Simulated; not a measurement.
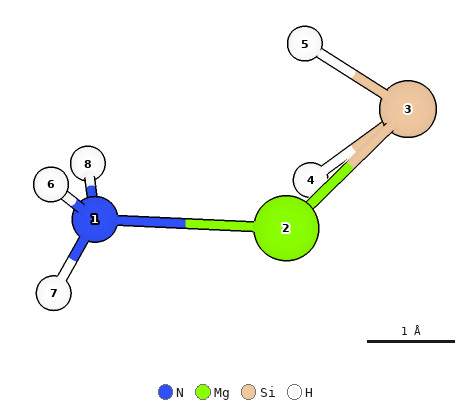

Fig. 1: The input geometry (ball-and-stick view, seen at a tilt; atoms are numbered from 1 in the order of the input). Sticks mark near contacts.

**MgSiNH$_{5}$: single-point calculation**

MgSiNH$_{5}$, computed with RKS B3LYP-D4/def2-TZVPP.

The geometry comes from this level: PBE0-D4/def2-TZVP.

**The input**
```yaml
crystal:
  periodic: [false, false, false]
  atoms:
    - {symbol: N, position_ang: [0.652182, -0.681636, 0.837266]}
    - {symbol: Mg, position_ang: [0.797836, 0.533570, -1.027444]}
    - {symbol: Si, position_ang: [-1.240041, 1.562076, -1.946639]}
    - {symbol: H, position_ang: [-1.369553, 0.036956, -1.570118]}
    - {symbol: H, position_ang: [-1.013152, 1.782086, -0.402264]}
    - {symbol: H, position_ang: [1.113931, -0.303019, 1.658875]}
    - {symbol: H, position_ang: [0.907859, -1.662272, 0.770907]}
    - {symbol: H, position_ang: [-0.349976, -0.641494, 1.010362]}
basis:
  gaussian: {orbitals: def2-TZVPP}
hamiltonian: {xc: {name: B3LYP}, dispersion: d4}
```

Run on 2 threads of Arm Neoverse V2, 23 GiB of memory available, shared host.

Launch command:
```bash
dft run in.yaml --threads 2 --pin off --events-out ev --progress --plain --max-ram 4352MiB
```

**What the program printed**
```
Functional definition: B3LYP
  name "B3LYP"
  cite "Stephens, Devlin, Chabalowski & Frisch, J. Phys. Chem. 98, 11623 (1994) doi:10.1021/j100096a001"
  cite "Becke, Phys. Rev. A 38, 3098 (1988) doi:10.1103/PhysRevA.38.3098"
  cite "Lee, Yang & Parr, Phys. Rev. B 37, 785 (1988) doi:10.1103/PhysRevB.37.785"
  cite "Vosko, Wilk & Nusair, Can. J. Phys. 58, 1200 (1980) doi:10.1139/p80-159"
  parameter a0 = 0.2
  parameter ax = 0.72
  parameter ac = 0.81
  exchange = (1 - a0 - ax)*slater_x + ax*b88_x + a0*exact_x
  correlation = (1 - ac)*vwn_rpa_c + ac*lyp_c
1029 factors; their error is unknown
mean field evaluation 1: about -14886.1444 eV, gradient 6.0e1 eV
mean field evaluation 2: about -14875.0554 eV, gradient 8.2e1 eV
mean field evaluation 4: about -14894.3219 eV, gradient 1.0e1 eV
mean field evaluation 8: about -14894.7790 eV, gradient 1.3e-1 eV
mean field evaluation 16: about -14894.8048 eV, gradient 9.9e-5 eV
mean field -14894.80478420 eV, -547.3739797580 hartree, gradient 1.1e-5 eV, S^2 0.000000; 0 other end points of the search recorded, 0 dependent functions left out
reference -14894.80503976 eV, -547.3739891497 hartree; 19, 19 occupied and 156, 156 virtual orbitals, 1029 factors
Total energy: -14895.01961259 eV, -547.3818745556 hartree
```

**Summary**

| quantity | value |
| --- | --- |
| outcome | converged |
| total energy | −14895.0196 eV |
| mean-field energy | −14894.8050 eV |
| dispersion energy | −0.2146 eV |
| SCF solution under orbital rotations | stable |
| wall time | 2.9 s (CPU time 5.4 s) |
| peak memory | 0.35 GiB |
